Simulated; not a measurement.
## Run report: C₂H₅BCl₂, molecular dynamics (part 1 of 2)

- system: C₂H₅BCl₂
- method: RKS revPBE-d3bj/def2-SVP

The geometry comes from this level: PBE0-D4/def2-TZVP. Figures and captions count atoms from 1; the log counts them from 0 in places.

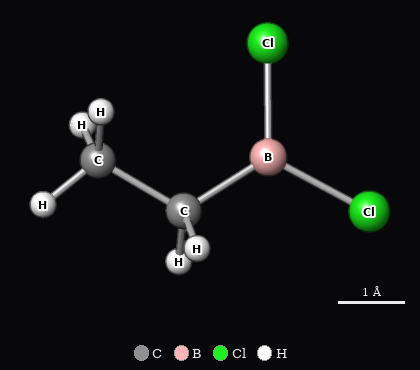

Figure 1. The structure as given in the input (ball-and-stick view, seen at a tilt).

The input
```yaml
crystal:
  periodic: [false, false, false]
  atoms:
    - {symbol: C, position_ang: [-0.583364, -0.670951, 0.897651]}
    - {symbol: C, position_ang: [0.477296, 0.210286, 0.255261]}
    - {symbol: B, position_ang: [0.296221, 0.581080, -1.245631]}
    - {symbol: Cl, position_ang: [-1.060922, 0.021570, -2.196355]}
    - {symbol: Cl, position_ang: [1.482188, 1.597002, -2.043075]}
    - {symbol: H, position_ang: [-0.660335, -1.634372, 0.389698]}
    - {symbol: H, position_ang: [-1.568956, -0.203274, 0.852632]}
    - {symbol: H, position_ang: [-0.352325, -0.863766, 1.947236]}
    - {symbol: H, position_ang: [1.472233, -0.247280, 0.344775]}
    - {symbol: H, position_ang: [0.580967, 1.158304, 0.800708]}
basis:
  gaussian: {orbitals: def2-SVP}
hamiltonian: {xc: {name: revPBE}, dispersion: d3bj}
md: {timestep: 1 fs, n_steps: 20, ensemble: nvt_nose_hoover, temperature: 1500, initial_velocities: maxwell_boltzmann, seed: 880}
```

Launched with:
```bash
dft run in.yaml --threads 4 --pin off --events-out ev --progress --plain --max-ram 10444MiB
```

What the program printed
```
Functional definition: revPBE
  name "revPBE"
  cite "Zhang & Yang, Phys. Rev. Lett. 80, 890 (1998) doi:10.1103/PhysRevLett.80.890"
  cite "Perdew, Burke & Ernzerhof, Phys. Rev. Lett. 77, 3865 (1996) doi:10.1103/PhysRevLett.77.3865"
  parameter kappa = 1.245
  parameter beta = 0.06672455060314922
  exchange = pbe_x(kappa = kappa, mu = beta*pi^2/3)
  correlation = pbe_c(beta = beta)
1150 factors; their error is unknown
mean field evaluation 1: about -27855.5013 eV, gradient 5.9e1 eV
mean field evaluation 2: about -27841.1095 eV, gradient 9.1e1 eV
mean field evaluation 4: about -27864.3936 eV, gradient 5.4e0 eV
mean field evaluation 8: about -27864.4703 eV, gradient 7.8e-2 eV
mean field evaluation 16: about -27864.4160 eV, gradient 7.8e-5 eV
mean field -27864.41604312 eV, -1023.9984024051 hartree, gradient 9.1e-6 eV, S^2 0.000000; 0 other end points of the search recorded, 0 dependent functions left out
the calculation of the forces begins
reference -27864.41608236 eV, -1023.9984038472 hartree; 28, 28 occupied and 75, 75 virtual orbitals, 1150 factors
md step     0: t =     0.00 fs  T =  1500.0 K  F+E_penalty+E_count = -27865.02195971 eV  E_kin = 1.551120 eV  conserved = -27863.47083972 eV  (27 SCF iters)
these checks for a lower state are left out or cut short: starts, cluster_reference, orbital_swaps, neighbouring_geometries, increment
1150 factors; their error is unknown
mean field -27864.19281238 eV, -1023.9901988268 hartree, gradient 1.1e-5 eV, S^2 0.000000; 0 other end points of the search recorded, 0 dependent functions left out
[... from here on the field's lines of each further geometry are left out, up to the last ...]
md step     1: t =     1.00 fs  T =  1315.4 K  F+E_penalty+E_count = -27864.79631548 eV  E_kin = 1.360233 eV  conserved = -27863.43608696 eV  (28 SCF iters, 5 dispersion substeps)
md step     2: t =     2.00 fs  T =   826.0 K  F+E_penalty+E_count = -27864.25836066 eV  E_kin = 0.854107 eV  conserved = -27863.40429063 eV  (31 SCF iters, 5 dispersion substeps)
md step     3: t =     3.00 fs  T =   461.1 K  F+E_penalty+E_count = -27863.87299886 eV  E_kin = 0.476769 eV  conserved = -27863.39634196 eV  (30 SCF iters, 5 dispersion substeps)
md step     4: t =     4.00 fs  T =   367.8 K  F+E_penalty+E_count = -27863.77898701 eV  E_kin = 0.380379 eV  conserved = -27863.39882738 eV  (31 SCF iters, 5 dispersion substeps)
md step     5: t =     5.00 fs  T =   519.6 K  F+E_penalty+E_count = -27863.94008613 eV  E_kin = 0.537262 eV  conserved = -27863.40323022 eV  (31 SCF iters, 5 dispersion substeps)
md step     6: t =     6.00 fs  T =   829.6 K  F+E_penalty+E_count = -27864.27471904 eV  E_kin = 0.857866 eV  conserved = -27863.41763315 eV  (29 SCF iters, 5 dispersion substeps)
md step     7: t =     7.00 fs  T =  1072.6 K  F+E_penalty+E_count = -27864.55455399 eV  E_kin = 1.109177 eV  conserved = -27863.44677036 eV  (28 SCF iters, 5 dispersion substeps)
md step     8: t =     8.00 fs  T =   910.4 K  F+E_penalty+E_count = -27864.39679760 eV  E_kin = 0.941425 eV  conserved = -27863.45746659 eV  (28 SCF iters, 5 dispersion substeps)
md step     9: t =     9.00 fs  T =   441.4 K  F+E_penalty+E_count = -27863.83684733 eV  E_kin = 0.456488 eV  conserved = -27863.38298409 eV  (29 SCF iters, 5 dispersion substeps)
md step    10: t =    10.00 fs  T =   537.0 K  F+E_penalty+E_count = -27863.93402310 eV  E_kin = 0.555260 eV  conserved = -27863.38184560 eV  (29 SCF iters, 5 dispersion substeps)
md step    11: t =    11.00 fs  T =  1168.4 K  F+E_penalty+E_count = -27864.67556279 eV  E_kin = 1.208220 eV  conserved = -27863.47133445 eV  (28 SCF iters, 5 dispersion substeps)
md step    12: t =    12.00 fs  T =  1354.2 K  F+E_penalty+E_count = -27864.85000697 eV  E_kin = 1.400314 eV  conserved = -27863.45508699 eV  (28 SCF iters, 5 dispersion substeps)
md step    13: t =    13.00 fs  T =  1043.1 K  F+E_penalty+E_count = -27864.48730134 eV  E_kin = 1.078683 eV  conserved = -27863.41537894 eV  (28 SCF iters, 5 dispersion substeps)
md step    14: t =    14.00 fs  T =   687.1 K  F+E_penalty+E_count = -27864.10815022 eV  E_kin = 0.710509 eV  conserved = -27863.40544281 eV  (31 SCF iters, 5 dispersion substeps)
md step    15: t =    15.00 fs  T =   480.4 K  F+E_penalty+E_count = -27863.89097052 eV  E_kin = 0.496748 eV  conserved = -27863.40278995 eV  (30 SCF iters, 5 dispersion substeps)
md step    16: t =    16.00 fs  T =   464.2 K  F+E_penalty+E_count = -27863.87048630 eV  E_kin = 0.479980 eV  conserved = -27863.39976189 eV  (31 SCF iters, 5 dispersion substeps)
md step    17: t =    17.00 fs  T =   660.3 K  F+E_penalty+E_count = -27864.07746160 eV  E_kin = 0.682852 eV  conserved = -27863.40476751 eV  (31 SCF iters, 5 dispersion substeps)
md step    18: t =    18.00 fs  T =   982.9 K  F+E_penalty+E_count = -27864.42971329 eV  E_kin = 1.016413 eV  conserved = -27863.42487083 eV  (30 SCF iters, 5 dispersion substeps)
md step    19: t =    19.00 fs  T =  1147.9 K  F+E_penalty+E_count = -27864.62874876 eV  E_kin = 1.187025 eV  conserved = -27863.45520476 eV  (28 SCF iters, 5 dispersion substeps)
the calculation of the forces begins
reference -27863.72311993 eV, -1023.9729379476 hartree; 28, 28 occupied and 75, 75 virtual orbitals, 1150 factors
1150 factors; their error is unknown
mean field evaluation 192: about -27863.7231 eV, gradient 4.1e-2 eV
mean field -27863.72308074 eV, -1023.9729365072 hartree, gradient 1.4e-5 eV, S^2 0.000000; 1 other end points of the search recorded, 0 dependent functions left out
the calculation of the forces begins
reference -27863.72311993 eV, -1023.9729379476 hartree; 28, 28 occupied and 75, 75 virtual orbitals, 1150 factors
md step    20: t =    20.00 fs  T =   854.8 K  F+E_penalty+E_count = -27864.31347394 eV  E_kin = 0.883895 eV  conserved = -27863.44491266 eV  (28 SCF iters, 5 dispersion substeps)
```

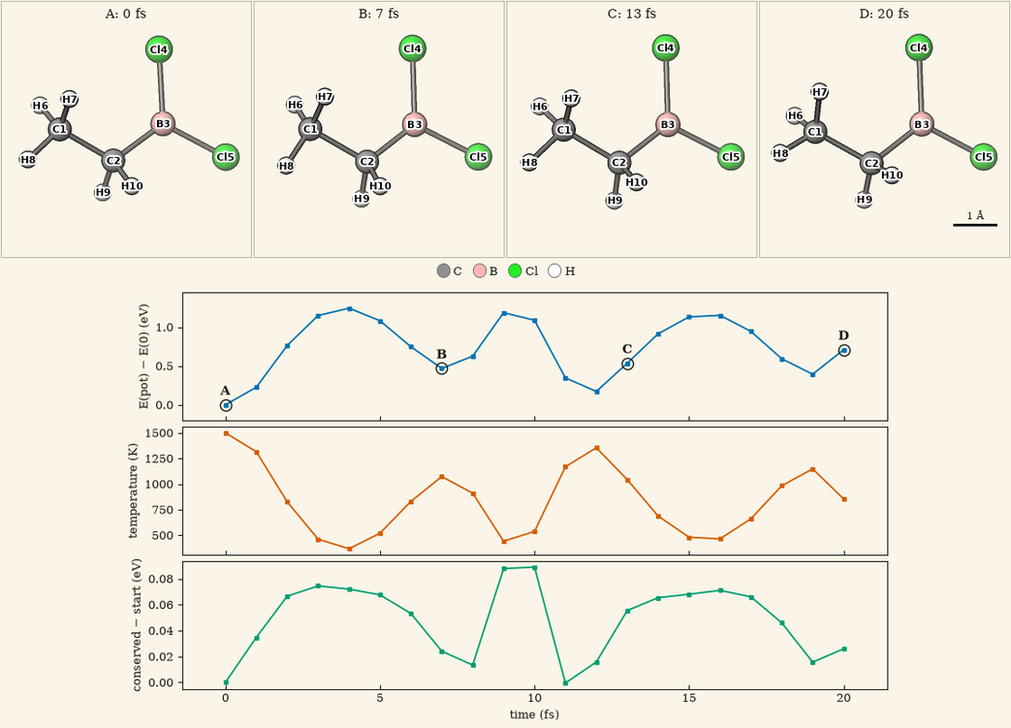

Figure 2. Frames of the molecular dynamics (ball-and-stick, seen at a tilt) above the curves, on which the letters mark them. The trajectory kept here has 21 frames over 20 fs. The temperature starts at 1500 K, ranges from 368 to 1500 K and averages 853 K over the second half. The potential energy ends 0.708 eV above its first value. The conserved quantity stays within 0.089 eV. After an unweighted best fit of the last frame on the first, the root-mean-square displacement is 0.15 Å.

```
Total energy: -27864.31351314 eV, -1023.9946344978 hartree
Atom 0 at    -0.496703    -0.759057     0.915267 Å, force    -3.234640     3.619606    -0.834312 eV/Å
Atom 1 at     0.451137     0.304346     0.373971 Å, force    -1.136841    -2.179004    -2.594128 eV/Å
Atom 2 at     0.278814     0.619671    -1.220905 Å, force    -0.070038    -0.682789     0.485991 eV/Å
Atom 3 at    -1.090981     0.047335    -2.233164 Å, force     0.316115     0.140650     0.516407 eV/Å
Atom 4 at     1.504381     1.563033    -2.065412 Å, force     0.152412     0.176882     0.021672 eV/Å
Atom 5 at    -0.428475    -1.689110     0.522357 Å, force     0.620488    -3.506073    -2.634033 eV/Å
Atom 6 at    -1.640443    -0.497541     0.774518 Å, force     1.789142    -0.136468     0.068900 eV/Å
Atom 7 at    -0.450057    -1.062392     1.903454 Å, force     0.615762     0.220881     3.315747 eV/Å
Atom 8 at     1.470123     0.010184     0.557438 Å, force     1.190312     0.041458     0.191647 eV/Å
Atom 9 at     0.262833     1.252194     0.767802 Å, force    -0.242712     2.304858     1.462109 eV/Å
Dipole moment:     0.046000    -0.046007     0.246339 e Å
```

Trajectory as extended XYZ (Å, eV, eV/Å), 21 frames, from step=0 to step=20
```
10
Properties=species:S:1:pos:R:3:forces:R:3 step=0 time_fs=0.0 energy=-27865.02196 temperature=1500.0
C    -0.5834   -0.6710    0.8977    0.1512   0.1032  -0.0222
C     0.4773    0.2103    0.2553   -0.2365  -0.1366  -0.0480
B     0.2962    0.5811   -1.2456    0.0575   0.0246   0.0385
Cl   -1.0609    0.0216   -2.1964   -0.4361  -0.1873  -0.2822
Cl    1.4822    1.5970   -2.0431    0.3726   0.3187  -0.2491
H    -0.6603   -1.6344    0.3897   -0.0565  -0.4973  -0.2567
H    -1.5690   -0.2033    0.8526   -0.5150   0.2250  -0.0229
H    -0.3523   -0.8638    1.9472    0.0900  -0.1212   0.5508
H     1.4722   -0.2473    0.3448    0.4951  -0.1945   0.0391
H     0.5810    1.1583    0.8007    0.0778   0.4652   0.2527
10
Properties=species:S:1:pos:R:3:forces:R:3 step=1 time_fs=1.0 energy=-27864.79631 temperature=1315.4
C    -0.5889   -0.6745    0.8961    2.3272  -2.5370   0.8426
C     0.4762    0.2156    0.2545    0.3578   0.5227   0.9622
B     0.2961    0.5795   -1.2382    0.0525   0.2208  -0.2622
Cl   -1.0626    0.0230   -2.1988   -0.3477  -0.1713  -0.1819
Cl    1.4828    1.5949   -2.0440    0.3304   0.2686  -0.2139
H    -0.6492   -1.7100    0.3152    0.0295   1.6682   1.2615
H    -1.5314   -0.2074    0.8463   -1.9071   0.7482  -0.0676
H    -0.3078   -0.8253    2.0309   -0.6077  -0.1265  -1.7705
H     1.5035   -0.2175    0.3581   -0.1504  -0.0228  -0.0279
H     0.5751    1.1869    0.8503   -0.0844  -0.5710  -0.5421
10
Properties=species:S:1:pos:R:3:forces:R:3 step=2 time_fs=2.0 energy=-27864.25836 temperature=826.0
C    -0.5926   -0.6801    0.8952    3.6666  -3.4208   1.1945
C     0.4753    0.2214    0.2545    0.8264   0.8118   1.7696
B     0.2959    0.5781   -1.2310    0.0386   0.3921  -0.5636
Cl   -1.0643    0.0244   -2.2013   -0.2580  -0.1542  -0.0818
Cl    1.4834    1.5930   -2.0449    0.2882   0.2211  -0.1762
H    -0.6378   -1.7698    0.2529   -0.0023   2.6007   2.0394
H    -1.5122   -0.2043    0.8393   -2.6077   0.9713  -0.0815
H    -0.2690   -0.7879    2.0975   -1.0478  -0.3105  -2.8871
H     1.5334   -0.1879    0.3712   -0.7190   0.0961  -0.1008
H     0.5685    1.2101    0.8946   -0.1849  -1.2075  -1.1125
10
Properties=species:S:1:pos:R:3:forces:R:3 step=3 time_fs=3.0 energy=-27863.87300 temperature=461.1
C    -0.5933   -0.6885    0.8952    3.5339  -2.9891   1.1844
C     0.4752    0.2279    0.2559    1.0652   0.8483   2.2834
B     0.2959    0.5770   -1.2243    0.0188   0.5277  -0.8306
Cl   -1.0661    0.0258   -2.2039   -0.1695  -0.1371   0.0150
Cl    1.4841    1.5910   -2.0459    0.2496   0.1796  -0.1409
H    -0.6263   -1.8046    0.2100   -0.0532   2.8709   2.3828
H    -1.5179   -0.1920    0.8316   -2.0513   0.5902  -0.0286
H    -0.2403   -0.7536    2.1366   -1.2779  -0.5425  -3.2716
H     1.5564   -0.1574    0.3833   -1.0794   0.1213  -0.1604
H     0.5601    1.2216    0.9284   -0.2362  -1.4693  -1.4335
10
Properties=species:S:1:pos:R:3:forces:R:3 step=4 time_fs=4.0 energy=-27863.77899 temperature=367.8
C    -0.5912   -0.6992    0.8962    2.4747  -1.9209   0.9814
C     0.4758    0.2350    0.2591    1.0406   0.7290   2.4741
B     0.2958    0.5765   -1.2183   -0.0056   0.6214  -1.0306
Cl   -1.0679    0.0271   -2.2064   -0.0843  -0.1203   0.1059
Cl    1.4850    1.5892   -2.0469    0.2176   0.1461  -0.1118
H    -0.6154   -1.8119    0.1900   -0.0907   2.8572   2.5246
H    -1.5432   -0.1740    0.8235   -0.7338  -0.1689   0.0719
H    -0.2238   -0.7245    2.1443   -1.3802  -0.7724  -3.2985
H     1.5690   -0.1257    0.3938   -1.1841   0.0508  -0.1932
H     0.5495    1.2192    0.9484   -0.2541  -1.4220  -1.5239
10
Properties=species:S:1:pos:R:3:forces:R:3 step=5 time_fs=5.0 energy=-27863.94009 temperature=519.6
C    -0.5871   -0.7115    0.8980    1.3503  -0.7624   0.6847
C     0.4774    0.2427    0.2644    0.7495   0.4548   2.3049
B     0.2957    0.5765   -1.2133   -0.0334   0.6719  -1.1429
Cl   -1.0698    0.0284   -2.2089   -0.0042  -0.1038   0.1888
Cl    1.4858    1.5873   -2.0480    0.1939   0.1211  -0.0909
H    -0.6054   -1.7917    0.1942   -0.1128   2.6450   2.5212
H    -1.5756   -0.1576    0.8162    0.5173  -0.8649   0.1663
H    -0.2206   -0.7027    2.1202   -1.3852  -0.9866  -3.0680
H     1.5703   -0.0935    0.4026   -1.0240  -0.1028  -0.1913
H     0.5364    1.2031    0.9538   -0.2513  -1.0722  -1.3727
10
Properties=species:S:1:pos:R:3:forces:R:3 step=6 time_fs=6.0 energy=-27864.27472 temperature=829.6
C    -0.5819   -0.7245    0.9004    0.4595   0.5083   0.2630
C     0.4795    0.2508    0.2715    0.2169  -0.0558   1.7223
B     0.2956    0.5770   -1.2092   -0.0629   0.6819  -1.1649
Cl   -1.0717    0.0296   -2.2113    0.0690  -0.0872   0.2624
Cl    1.4867    1.5855   -2.0490    0.1783   0.1038  -0.0778
H    -0.5964   -1.7461    0.2225   -0.1246   1.9892   2.2006
H    -1.6030   -0.1495    0.8104    1.3401  -1.2914   0.2238
H    -0.2306   -0.6904    2.0668   -1.2252  -1.1624  -2.3473
H     1.5618   -0.0623    0.4095   -0.6113  -0.3190  -0.1522
H     0.5208    1.1767    0.9461   -0.2398  -0.3673  -0.9299
```

The run behind this (10 atoms in its input) needed 22 s (wall time) on 4 threads of Arm Neoverse V1. The host was shared, so the time is rough. The program was a development build.
